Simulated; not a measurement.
**Single-point calculation, with input and output: C**

- system: C (R-3m, 2 atoms in the cell)
- method: DFT, PBEsol, plane waves, PAW, no spin polarisation

The structure derives from an entry of the Crystallography Open Database. Figures and captions count atoms from 1; the log counts them from 0 in places.

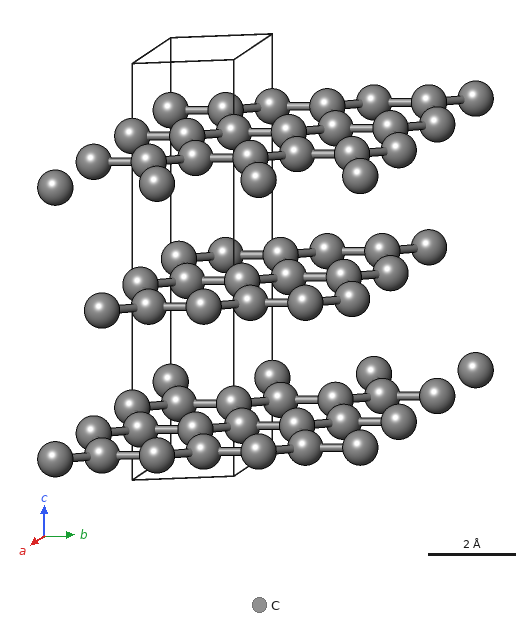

Fig. 1: The structure (ball-and-stick view of the cell 3 times as large as that of the calculation, set on its symmetry axes, repeated 3 × 3 × 1, seen slightly off an axis). Near neighbours in the crystal (not all of them lie inside the picture): C has 3 C at 1.37 Å.

### Input file
```yaml
crystal:
  lattice:
    - [1.1813367848, 0.6820451107, 3.3201678125]
    - [-1.1813367848, 0.6820451107, 3.3201678125]
    - [0.0, -1.3640902214, 3.3201678125]
  atoms:
    - { symbol: C, position: [0.1739591352, 0.1739591352, 0.1739591352] }
    - { symbol: C, position: [0.8260408648, 0.8260408648, 0.8260408648] }
kpoints:
  mp_grid: { grid: [15, 15, 15] }
hamiltonian:
  xc: pbesol
scf:
  occupations: { method: fermi_dirac, width: 0.05 }
output:
  forces: true
  eigenvalues: true
  stress: true
accuracy: medium
```

Launched with:
```bash
dft run input.yaml --threads 1 --pin off --max-ram 1331MiB --backend cpu --events-out ev --progress --plain --runs-dir out
```

### Output
```
basis.fft_grid_basis auto: the FFT boxes are laid along the combinations [[1, 0, -1], [0, 1, -1], [0, 0, 1]] of the cell's own vectors, 2.363, 2.363 and 3.589 Å long. The dense box has 16×16×24 points. Along the cell's own vectors, as sized, it would have 24×24×24, 2.25 times as many. Of the 12 symmetry operations that the crystal satisfies within crystal.symmetry.tolerance (time reversal apart; of a slab, those that keep its plane) the dense box along the cell's own vectors carries 12, and the one as laid loses 8 of those. basis.fft_grid_basis: typed keeps the cell's own vectors: state it where this run's energies or levels are differenced outside the engine with another run's, or held beside a run that keeps those vectors.
Engine: dft, aarch64-unknown-linux-gnu
Pseudopotentials: kind: paw
Pseudopotential: C, paw, valence charge 4, recommended cutoff 420 eV (normal), C.paw
Functional definition: PBEsol
  exchange = pbesol_x
  correlation = pbesol_c
Crystal: 2 atoms, lattice volume = 16.051 Å³
Basis set: ecut = 420 eV, 293 PW (Γ), FFT grids on a1−a3, a2−a3, a3, exchange–correlation on 32×32×48 points (8 copies of the dense FFT grid, shifted against one another)
Bands: 8, of which v1, the nominal top of the filled ones, is band 4 counted from 1 (3 counted from 0)
Symmetry: 12 space group operations
Space group: R-3m (ITA 166), of the structure as read, at distance tolerance 2.5e-5 Å
k-points: 344 of 3375
Non-local potential: C, projectors of the file, l = 0: 2, l = 1: 2, l = 2: 1
PAW form: soft (Blöchl's): semilocal exchange-correlation on the pseudo side does not see the compensation charge
PAW frozen core: C, regenerated for the run's functional, and the local potential with it (the file was generated under x = pbe(κ = 0.804, μ = 0.2195149727645171), c = pbe(β = 0.06672455060314922))
PAW one-centre angular grid: C, 110 points (default); XC on 64 Gauss nodes
Initial density: superposition of atomic densities (neutral atoms: chi_scale 0, normalization atom), corrected by the library's trained network
Initial wavefunctions: pseudopotential atomic-orbital guess
Functional: x = pbesol(κ = 0.804, μ = 0.12345679012345678), c = pbesol(β = 0.046)
SCF iter   1: F=—  HF=-492.972405 eV  |F-HF|=—  |Δ(HF+E_count)|=         —  Δρ=5.59e-3  dr2=3.51e-3  ethr=1.77e-3  ⟨swp⟩=4.4  Hψ=18042  notcnv=0
preconditioner: auto → none  [insulator: Δε(μ)=0.459 eV  Ē_g=19.338 eV  σ=0.050 eV  W_gap=0.98  n_scr=2 (ndim 8)  ℏωp=26.2 eV  f_vac=0.000  D(μ)=0.01/eV (n_scr^D=0)  ε∞_Penn≈2.8]
SCF iter   2: F=—  HF=-492.972139 eV  |F-HF|=—  |Δ(HF+E_count)|=   2.66e-4  Δρ=2.14e-3  dr2=4.26e-4  ethr=4.38e-5  ⟨swp⟩=2.0  Hψ=6525  notcnv=0
SCF iter   3: F=—  HF=-492.972194 eV  |F-HF|=—  |Δ(HF+E_count)|=   5.45e-5  Δρ=3.54e-4  dr2=7.43e-6  ethr=5.33e-6  ⟨swp⟩=2.8  Hψ=4200  notcnv=0
SCF iter   4: F=—  HF=-492.972203 eV  |F-HF|=—  |Δ(HF+E_count)|=   9.06e-6  Δρ=3.72e-5  dr2=1.44e-7  ethr=9.28e-8  ⟨swp⟩=3.0  Hψ=4253  notcnv=0
iter 5 did not close the SCF: its close was put off for the readings that it lacked (scf_convergence_deferred on its scf_iter line)
SCF iter   5: F=-492.972203 eV  HF=-492.972203 eV  |F-HF|=2.52e-9  |Δ(HF+E_count)|=   2.89e-8  Δρ=9.07e-6  dr2=6.57e-9  ethr=1.80e-9  ⟨swp⟩=2.5  Hψ=3903  notcnv=0
SCF iter   6: F=-492.972203 eV  HF=-492.972203 eV  |F-HF|=4.66e-11  |Δ(HF+E_count)|=   1.22e-9  Δρ=1.08e-6  dr2=8.83e-11  ethr=8.21e-11  ⟨swp⟩=2.0  Hψ=9052  notcnv=0
SCF 1 converged in 6 iterations: F = -492.972203 eV  dr2 = 8.83e-11
  greatest PAW one-centre occupation: 0.700 electrons in one spin orbital (limit 2), on the C atom at site 1 (counted from 0), in its partial waves of l = 0
SCF converged after 6 iterations
Free energy (F): -492.972203 eV
Harris-Foulkes:  -492.972203 eV  (|F-HF|=4.66e-11)
Internal energy: -492.972119 eV  (E = F + TS)
E sigma→0 (E₀):  -492.972161 eV
Entropy (-TS):   -0.000084 eV (-0.042 meV/atom)
Fermi energy:    7.956191 eV
--- Per-component energies (eV) ---
  E_band       = -11.865896
  E_kinetic    = 188.420766
  E_local      = -312.982147  (includes V_loc(G=0)·N_el)
  E_nonlocal   = 56.737276
  E_hartree    = 95.668930
  E_xc         = -97.031430
  E_vxc        = -120.693668  (∫ρ·V_xc dr)
  E_paw        = -191.607137  (= ΣΔE_a)
  E_vpaw       = -14.686123  (= ΣTr[D̂ρ^β])
  E_aug_tail   = 0.000020  (compensation charges beyond the density's cutoff)
  E_ewald      = -232.220598
  E_core_change = 0.042201  (= ΣΔE_core)
  E_smearing   = -0.000084  (= −TS)
  E_closure    = -0.000000  (closes the sum)
  Σ components = -492.972203   (vs F -492.972203, Δ=0.00e0)
--- Forces (eV/Å), atoms counted from 1 ---
  atom   1  C      0.00000000    -0.00000000    -2.33824242
  atom   2  C      0.00000000     0.00000000     2.33824242
  max |Σ_I F_I| component: 1.78e-15 eV/Å
--- Stress (GPa, compression-positive) ---
       58.317941       0.000000       0.000000
        0.000000      58.317941      -0.000000
        0.000000      -0.000000      -1.929148
  P = ⅓ Tr σ = 38.2356 GPa (382.356 kbar)
--- Band table (eV; the first three rows and the last of 344) ---
  k-point 0: bands = ["-12.6015", "0.6486", "5.3277", "5.3277", "11.1741", "17.2634", "17.2634", "21.2731"]
  k-point 1: bands = ["-12.4854", "0.7669", "4.8765", "5.0721", "11.3261", "17.3394", "17.7642", "20.8448"]
  k-point 2: bands = ["-12.1382", "1.1157", "3.6765", "4.4286", "11.7754", "17.4522", "19.1316", "19.6822"]
  k-point 343: bands = ["-12.1683", "-1.3093", "4.8588", "5.0574", "17.1971", "17.6801", "18.3241", "19.5198"]
```

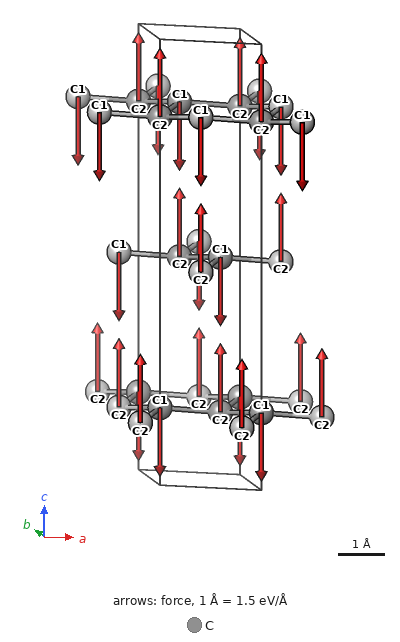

Fig. 2: Forces on the atoms as red arrows (ball-and-stick view of the cell 3 times as large as that of the calculation, set on its symmetry axes, seen at an oblique angle; neighbours outside the cell are drawn fainter; atoms are numbered from 1 in the order of the input). The largest act on C1, C2 (2.34 eV/Å). The geometry is not a stationary point of this energy.

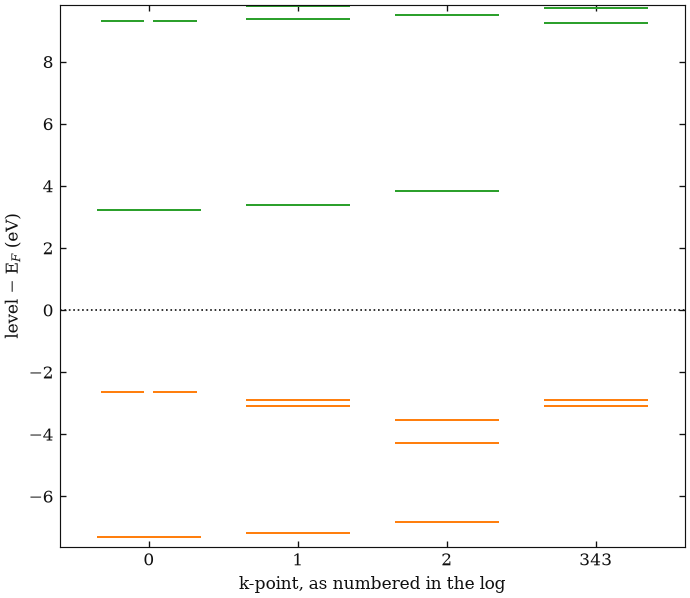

Fig. 3: Kohn–Sham levels near the Fermi level (dotted) at the few k-points that the log prints; levels within 0.02 eV of each other stand side by side. Among these points the highest filled and lowest empty levels are 5.85 eV apart; the gap on the full mesh, 0.46 eV, has an edge at a point that isn't printed.

### Summary

| quantity | value |
| --- | --- |
| outcome | converged |
| space group (tolerance 0.01 Å) | R-3m (166) |
| electrons treated | 8 |
| free energy | −492.9722 eV |
| Fermi energy | 7.956 eV |
| gap on the k-point mesh | 0.46 eV |
| pressure | 38.24 GPa |
| largest force (length of the vector) | 2.338 eV/Å |
| hardware | 1 thread of an Arm (aarch64) CPU, shared host |
| wall time | 2.2 s |
| peak memory | 0.3 GiB |

Settings chosen away from the usual ones: accuracy set to medium; scf.occupations.method set to fermi_dirac (from gaussian); scf.occupations.width set to 0.05 (from 0.02); basis.ecutwfc removed.
